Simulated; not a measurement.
**Mg_i (void) in Si3N4 (P6_3/m): charge-transition levels and formation energies**

Wanted: the transition levels of a interstitial in Si3N4 (P6_3/m), from a cell of 126 host atoms with 1 Mg put in.

Main program and level: unnamed code; place-levels on PBEsol runs: charge-transition levels and formation energies with image-charge correction and potential alignment at the atomic sites; PAW set soft_1.

## (1) Set-up

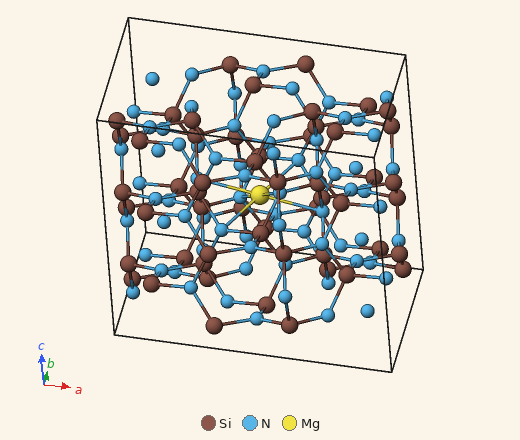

The cell as given, slightly off an axis (silicon brown, nitrogen blue, magnesium yellow). Bonds to atoms that aren't drawn are left out.

The cell holds 127 atoms: 54 Si, 72 N and 1 Mg. Cell: a = 13.206 Å, b = 13.206 Å, c = 8.731 Å, α = 90.0°, β = 90.0°, γ = 120.0°. It derives from Si3N4 (space group P6_3/m). Nearest the centre at fractional (0.000, 1.000, 0.667): Mg127 at 0.00 Å, N117 at 2.52 Å, N121 at 2.52 Å, N112 at 2.52 Å, N76 at 2.52 Å, N69 at 2.52 Å, N84 at 2.52 Å, Si102 at 2.79 Å.

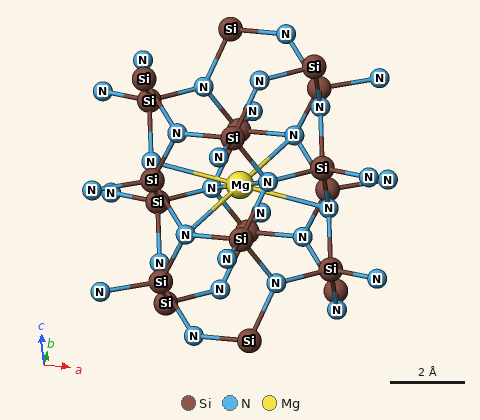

The atoms within 5 Å of the centre.

Known beforehand: the electronic dielectric constant, (4.29, 4.29, 4.37), and the static one, (8.29, 8.29, 8.25), from a response run on this crystal (DFPT, PBEsol) at that run's own cell.

The cell's shortest repeat is 8.7 Å.

## (2) Charge states

Levels follow from differences of total energies between charge states, each relaxed by itself.

Each atom starts 0.05 Å or so off its site in a random direction: a symmetric start keeps its symmetry, and would miss off-centre moves and Jahn–Teller distortions. Forces are taken at one point at (¼, ¼, ¼). The cell holds 1 electron fewer than the neutral one, with a uniform background that keeps it neutral on the whole. The electron count is odd, so at least one spin is unpaired; this run locks the moment at 1 μB.

The sampling was tested on the host first: at the k-points planned (1x1x1 shifted 0.25 0.25 0.25) its energy lies 0.000 eV an atom from the dense-mesh value, under the bound of 0.02 eV set for this test; that bounds the host's error, not the defect's.

One state's input; the others differ in charge, spin, start and seed, and in occupations where the table says so.

File qp1_M1.relax/input.yaml:

```yaml
crystal:
  lattice:
    - [11.43668588, 6.60297367, 0.0]
    - [-11.43668588, 6.60297367, 0.0]
    - [0.0, 0.0, 8.73076733]
  atoms:
    - { symbol: Si, position: [0.01950046, 0.80655545, 0.25] }
    - { symbol: Si, position: [0.3528338, 0.47322211, 0.25] }
    - { symbol: Si, position: [0.68616713, 0.13988878, 0.25] }
    - { symbol: Si, position: [0.21294502, 0.01950046, 0.08333333] }
    - { symbol: Si, position: [0.54627835, 0.68616713, 0.08333333] }
    - { symbol: Si, position: [0.87961168, 0.3528338, 0.08333333] }
    - { symbol: Si, position: [0.13988878, 0.45372165, 0.08333333] }
    - { symbol: Si, position: [0.47322211, 0.12038832, 0.08333333] }
    - { symbol: Si, position: [0.80655545, 0.78705498, 0.08333333] }
    - { symbol: Si, position: [0.19344455, 0.21294502, 0.25] }
    - { symbol: Si, position: [0.52677789, 0.87961168, 0.25] }
    - { symbol: Si, position: [0.86011122, 0.54627835, 0.25] }
    - { symbol: Si, position: [0.12038832, 0.6471662, 0.25] }
    - { symbol: Si, position: [0.45372165, 0.31383287, 0.25] }
    - { symbol: Si, position: [0.78705498, 0.98049954, 0.25] }
    - { symbol: Si, position: [0.31383287, 0.86011122, 0.08333333] }
    - { symbol: Si, position: [0.6471662, 0.52677789, 0.08333333] }
    - { symbol: Si, position: [0.98049954, 0.19344455, 0.08333333] }
    - { symbol: "N", position: [0.0, 0.66666667, 0.25] }
    - { symbol: "N", position: [0.33333333, 0.33333333, 0.25] }
    - { symbol: "N", position: [0.66666667, 0.0, 0.25] }
    - { symbol: "N", position: [0.0, 0.33333333, 0.08333333] }
    - { symbol: "N", position: [0.33333333, 0.0, 0.08333333] }
    - { symbol: "N", position: [0.66666667, 0.66666667, 0.08333333] }
    - { symbol: "N", position: [0.21345843, 0.45653274, 0.25] }
    - { symbol: "N", position: [0.54679176, 0.12319941, 0.25] }
    - { symbol: "N", position: [0.8801251, 0.78986608, 0.25] }
    - { symbol: "N", position: [0.09025902, 0.8801251, 0.08333333] }
    - { symbol: "N", position: [0.42359235, 0.54679176, 0.08333333] }
    - { symbol: "N", position: [0.75692569, 0.21345843, 0.08333333] }
    - { symbol: "N", position: [0.12319941, 0.57640765, 0.08333333] }
    - { symbol: "N", position: [0.45653274, 0.24307431, 0.08333333] }
    - { symbol: "N", position: [0.78986608, 0.90974098, 0.08333333] }
    - { symbol: "N", position: [0.21013392, 0.09025902, 0.25] }
    - { symbol: "N", position: [0.54346726, 0.75692569, 0.25] }
    - { symbol: "N", position: [0.87680059, 0.42359235, 0.25] }
    - { symbol: "N", position: [0.1198749, 0.21013392, 0.08333333] }
    - { symbol: "N", position: [0.45320824, 0.87680059, 0.08333333] }
    - { symbol: "N", position: [0.78654157, 0.54346726, 0.08333333] }
    - { symbol: "N", position: [0.24307431, 0.78654157, 0.25] }
    - { symbol: "N", position: [0.57640765, 0.45320824, 0.25] }
    - { symbol: "N", position: [0.90974098, 0.1198749, 0.25] }
    - { symbol: Si, position: [0.01950046, 0.80655545, 0.58333333] }
    - { symbol: Si, position: [0.3528338, 0.47322211, 0.58333333] }
    - { symbol: Si, position: [0.68616713, 0.13988878, 0.58333333] }
    - { symbol: Si, position: [0.21294502, 0.01950046, 0.41666667] }
    - { symbol: Si, position: [0.54627835, 0.68616713, 0.41666667] }
    - { symbol: Si, position: [0.87961168, 0.3528338, 0.41666667] }
    - { symbol: Si, position: [0.13988878, 0.45372165, 0.41666667] }
    - { symbol: Si, position: [0.47322211, 0.12038832, 0.41666667] }
    - { symbol: Si, position: [0.80655545, 0.78705498, 0.41666667] }
    - { symbol: Si, position: [0.19344455, 0.21294502, 0.58333333] }
    - { symbol: Si, position: [0.52677789, 0.87961168, 0.58333333] }
    - { symbol: Si, position: [0.86011122, 0.54627835, 0.58333333] }
    - { symbol: Si, position: [0.12038832, 0.6471662, 0.58333333] }
    - { symbol: Si, position: [0.45372165, 0.31383287, 0.58333333] }
    - { symbol: Si, position: [0.78705498, 0.98049954, 0.58333333] }
    - { symbol: Si, position: [0.31383287, 0.86011122, 0.41666667] }
    - { symbol: Si, position: [0.6471662, 0.52677789, 0.41666667] }
    - { symbol: Si, position: [0.98049954, 0.19344455, 0.41666667] }
    - { symbol: "N", position: [0.0, 0.66666667, 0.58333333] }
    - { symbol: "N", position: [0.33333333, 0.33333333, 0.58333333] }
    - { symbol: "N", position: [0.66666667, 0.0, 0.58333333] }
    - { symbol: "N", position: [0.0, 0.33333333, 0.41666667] }
    - { symbol: "N", position: [0.33333333, 0.0, 0.41666667] }
    - { symbol: "N", position: [0.66666667, 0.66666667, 0.41666667] }
    - { symbol: "N", position: [0.21345843, 0.45653274, 0.58333333] }
    - { symbol: "N", position: [0.54679176, 0.12319941, 0.58333333] }
    - { symbol: "N", position: [0.8801251, 0.78986608, 0.58333333] }
    - { symbol: "N", position: [0.09025902, 0.8801251, 0.41666667] }
    - { symbol: "N", position: [0.42359235, 0.54679176, 0.41666667] }
    - { symbol: "N", position: [0.75692569, 0.21345843, 0.41666667] }
    - { symbol: "N", position: [0.12319941, 0.57640765, 0.41666667] }
    - { symbol: "N", position: [0.45653274, 0.24307431, 0.41666667] }
    - { symbol: "N", position: [0.78986608, 0.90974098, 0.41666667] }
    - { symbol: "N", position: [0.21013392, 0.09025902, 0.58333333] }
    - { symbol: "N", position: [0.54346726, 0.75692569, 0.58333333] }
    - { symbol: "N", position: [0.87680059, 0.42359235, 0.58333333] }
    - { symbol: "N", position: [0.1198749, 0.21013392, 0.41666667] }
    - { symbol: "N", position: [0.45320824, 0.87680059, 0.41666667] }
    - { symbol: "N", position: [0.78654157, 0.54346726, 0.41666667] }
    - { symbol: "N", position: [0.24307431, 0.78654157, 0.58333333] }
    - { symbol: "N", position: [0.57640765, 0.45320824, 0.58333333] }
    - { symbol: "N", position: [0.90974098, 0.1198749, 0.58333333] }
    - { symbol: Si, position: [0.01950046, 0.80655545, 0.91666667] }
    - { symbol: Si, position: [0.3528338, 0.47322211, 0.91666667] }
    - { symbol: Si, position: [0.68616713, 0.13988878, 0.91666667] }
    - { symbol: Si, position: [0.21294502, 0.01950046, 0.75] }
    - { symbol: Si, position: [0.54627835, 0.68616713, 0.75] }
    - { symbol: Si, position: [0.87961168, 0.3528338, 0.75] }
    - { symbol: Si, position: [0.13988878, 0.45372165, 0.75] }
    - { symbol: Si, position: [0.47322211, 0.12038832, 0.75] }
    - { symbol: Si, position: [0.80655545, 0.78705498, 0.75] }
    - { symbol: Si, position: [0.19344455, 0.21294502, 0.91666667] }
    - { symbol: Si, position: [0.52677789, 0.87961168, 0.91666667] }
    - { symbol: Si, position: [0.86011122, 0.54627835, 0.91666667] }
    - { symbol: Si, position: [0.12038832, 0.6471662, 0.91666667] }
    - { symbol: Si, position: [0.45372165, 0.31383287, 0.91666667] }
    - { symbol: Si, position: [0.78705498, 0.98049954, 0.91666667] }
    - { symbol: Si, position: [0.31383287, 0.86011122, 0.75] }
    - { symbol: Si, position: [0.6471662, 0.52677789, 0.75] }
    - { symbol: Si, position: [0.98049954, 0.19344455, 0.75] }
    - { symbol: "N", position: [0.0, 0.66666667, 0.91666667] }
    - { symbol: "N", position: [0.33333333, 0.33333333, 0.91666667] }
    - { symbol: "N", position: [0.66666667, 0.0, 0.91666667] }
    - { symbol: "N", position: [0.0, 0.33333333, 0.75] }
    - { symbol: "N", position: [0.33333333, 0.0, 0.75] }
    - { symbol: "N", position: [0.66666667, 0.66666667, 0.75] }
    - { symbol: "N", position: [0.21345843, 0.45653274, 0.91666667] }
    - { symbol: "N", position: [0.54679176, 0.12319941, 0.91666667] }
    - { symbol: "N", position: [0.8801251, 0.78986608, 0.91666667] }
    - { symbol: "N", position: [0.09025902, 0.8801251, 0.75] }
    - { symbol: "N", position: [0.42359235, 0.54679176, 0.75] }
    - { symbol: "N", position: [0.75692569, 0.21345843, 0.75] }
    - { symbol: "N", position: [0.12319941, 0.57640765, 0.75] }
    - { symbol: "N", position: [0.45653274, 0.24307431, 0.75] }
    - { symbol: "N", position: [0.78986608, 0.90974098, 0.75] }
    - { symbol: "N", position: [0.21013392, 0.09025902, 0.91666667] }
    - { symbol: "N", position: [0.54346726, 0.75692569, 0.91666667] }
    - { symbol: "N", position: [0.87680059, 0.42359235, 0.91666667] }
    - { symbol: "N", position: [0.1198749, 0.21013392, 0.75] }
    - { symbol: "N", position: [0.45320824, 0.87680059, 0.75] }
    - { symbol: "N", position: [0.78654157, 0.54346726, 0.75] }
    - { symbol: "N", position: [0.24307431, 0.78654157, 0.91666667] }
    - { symbol: "N", position: [0.57640765, 0.45320824, 0.91666667] }
    - { symbol: "N", position: [0.90974098, 0.1198749, 0.91666667] }
    - { symbol: Mg, position: [0.0, 1.0, 0.666667] }
  host:
    repeats: [1, 1, 3]
    atoms:
      - { symbol: Si, position: [0.01950046, 0.80655545, 0.75] }
      - { symbol: Si, position: [0.3528338, 0.47322211, 0.75] }
      # ... 40 more atoms of the perfect host
total_charge: 1
basis:
  ecutwfc: 420
  xc_grid: 2
hamiltonian:
  xc: pbesol
  pseudopotentials: { kind: paw, paw: { folder: soft_1 }, xc_functional: pbe }
kpoints:
  mp_grid: { grid: [1, 1, 1], shift: [0.25, 0.25, 0.25] }
magnetization:
  spin_polarized: true
  initial_magnetization: 1
  spin_locking: { lock_magnetization: hard }
scf:
  occupations: { method: fixed }
  max_iter: 80
output:
  forces: true
  charged_corrections:
    epsilon: [4.29, 4.29, 4.37]
    static_epsilon: [8.29, 8.29, 8.25]
    defect_position: [0.0, 1.0, 0.666667]
relax:
  f_tol: 0.02
  max_steps: 80
  random_displacement: { amplitude: 0.05, seed: 656 }
checkpoint:
  write: "../qp1_M1.relax.run"
  compress: false
  write_wavefunctions: true
  write_every: 100000
```

Command:

```sh
dft run input.yaml --threads 4 --pin off --max-ram 15073MiB --backend cpu --events-out ev --progress --plain --runs-dir out
```

The relaxed structure is kept and the sampling changed to a 2×2×2 shifted mesh.

The run of this state that the levels use, under PBEsol:

File qp1_M1.point/input.yaml:

```yaml
crystal:
  checkpoint: "../qp1_M1.relax.run"
  host: checkpoint
total_charge: 1
basis:
  ecutwfc: 420
  xc_grid: 2
hamiltonian:
  xc: pbesol
  pseudopotentials: { kind: paw, paw: { folder: soft_1 }, xc_functional: pbe }
kpoints:
  mp_grid: { grid: [2, 2, 2], shift: [0.5, 0.5, 0.5] }
magnetization:
  spin_polarized: true
  initial_magnetization: 1
  spin_locking: { lock_magnetization: hard }
scf:
  occupations: { method: fermi_dirac, width: 0.01 }
  max_iter: 80
output:
  forces: true
  eigenvalues: true
  charged_corrections:
    epsilon: [4.29, 4.29, 4.37]
    static_epsilon: [8.29, 8.29, 8.25]
    defect_position: [0.0, 1.0, 0.666667]
  eigenstates: { localisation: true }
  populations: true
  efg: {}
checkpoint:
  read: "../qp1_M1.relax.run"
  write: "../qp1_M1.point.run"
  compress: false
  write_wavefunctions: false
  write_every: 100000
```

Relaxations under PBEsol at one point at (¼, ¼, ¼); times on 4 threads of Arm Neoverse V1, shared host:

| charge | moment (μB) | occupations | outcome | steps | largest displacement against the far atoms (Å) | time |
| --- | --- | --- | --- | --- | --- | --- |
| 0 | 0 | fixed | converged | 6 | 0.12 | 3.4 min |
| +1 | 1 | fixed | converged | 5 | 0.07 | 5.9 min |
| +2 | 0 | fixed | converged | 5 | 0.14 | 2.7 min |
| 0 | 2 | fixed | converged | 5 | 0.06 | 5.5 min |

Single points under PBEsol at a 2×2×2 shifted mesh; times on 4 threads of Arm Neoverse V1, shared host:

| charge | moment (μB) | occupations | outcome | time |
| --- | --- | --- | --- | --- |
| 0 | 0 | fermi-dirac | converged | 3.9 min |
| +1 | 1 | fermi-dirac | converged | 8.1 min |
| +2 | 0 | fermi-dirac | converged | 3.5 min |
| 0 | 2 | fermi-dirac | converged | 10 min |

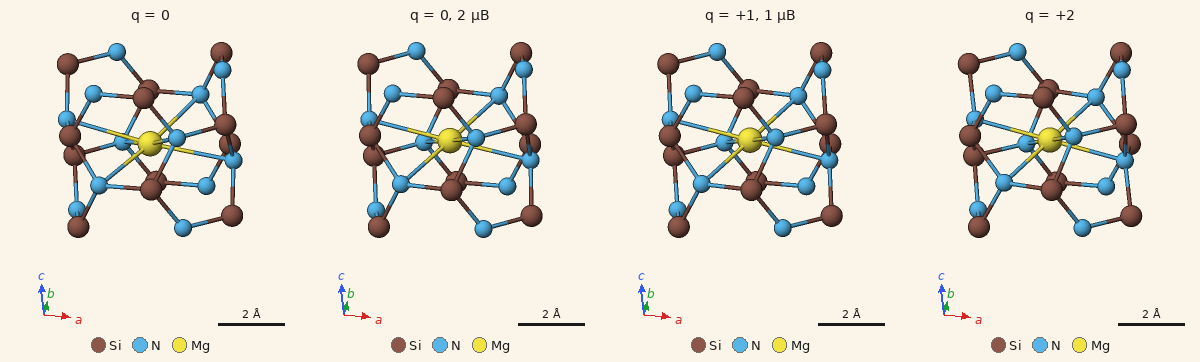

The structures near the centre after relaxation with PBEsol, by charge.

Distances (Å) from Mg127 to the nearest atoms after relaxation with PBEsol:

| charge | moment (μB) | 1. | 2. | 3. | 4. | 5. | 6. |
| --- | --- | --- | --- | --- | --- | --- | --- |
| 0 | 0 | N 2.60 | N 2.60 | N 2.61 | N 2.65 | N 2.66 | N 2.66 |
| 0 | 2 | N 2.53 | N 2.53 | N 2.53 | N 2.54 | N 2.54 | N 2.54 |
| +1 | 1 | N 2.50 | N 2.50 | N 2.51 | N 2.51 | N 2.51 | N 2.51 |
| +2 | 0 | N 2.38 | N 2.38 | N 2.38 | N 2.38 | N 2.39 | N 2.39 |

[end of part 1 of 2]

[Logs are printed without paths, hosts, clocks, repeated set-up lines and the standing remarks that a program may print on its own settings, such as how far it seeks lower states.]

[Hosts, paths, dates, database ids (printed as entryN), source tags and the programs' standing remarks are cut or masked in the printed files.]

[Where a table of states has a column of steps, it counts the stored structures, which are thinned; the runs took as many ionic steps or more.]

[A defect's name tells the site on which it was built; relaxed atoms can leave that site.]

[For some hosts the program warned that the k-mesh of the response run may be too coarse for force constants and the static dielectric constant; such warnings are not shown here.]
